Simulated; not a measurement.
# H interstitial in Cs₂S: how the atoms around it move

An H interstitial in Cs₂S, a crystal with space group Pnma: charge state −1, in a supercell of 49 atoms. The atoms were relaxed with PBEsol.

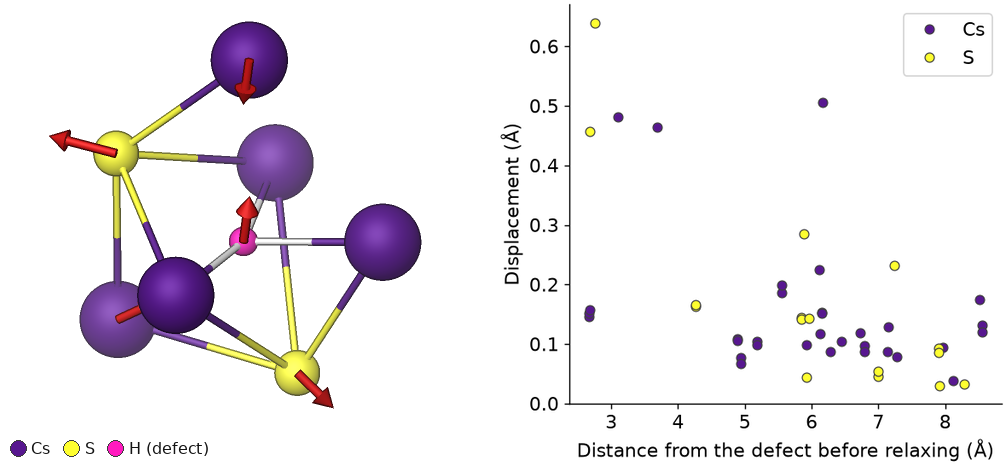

Left: the surroundings of the defect before relaxing, with arrows 2 times as long as the displacements. Right: how far each other atom moves.

The nearest neighbours of the H atom are three Cs and two S. Their distance from it grows from 2.69 to 2.99 Å on average. Two Cs from farther out come as near as that, 2.76–3.00 Å away. H itself leaves the site's centre by 0.48 Å. The largest displacement of another atom is 0.64 Å; beyond 5.3 Å, half the shortest distance between a defect and its periodic image, no atom moves by more than 0.51 Å.

Run time: 53 s on 4 threads of AMD EPYC 9R45 (Zen 5), shared host (relaxation of atoms, PBEsol, Cs32HS16, 49 atoms, charge -1, k-mesh 1×1×1, cutoff 420 eV).
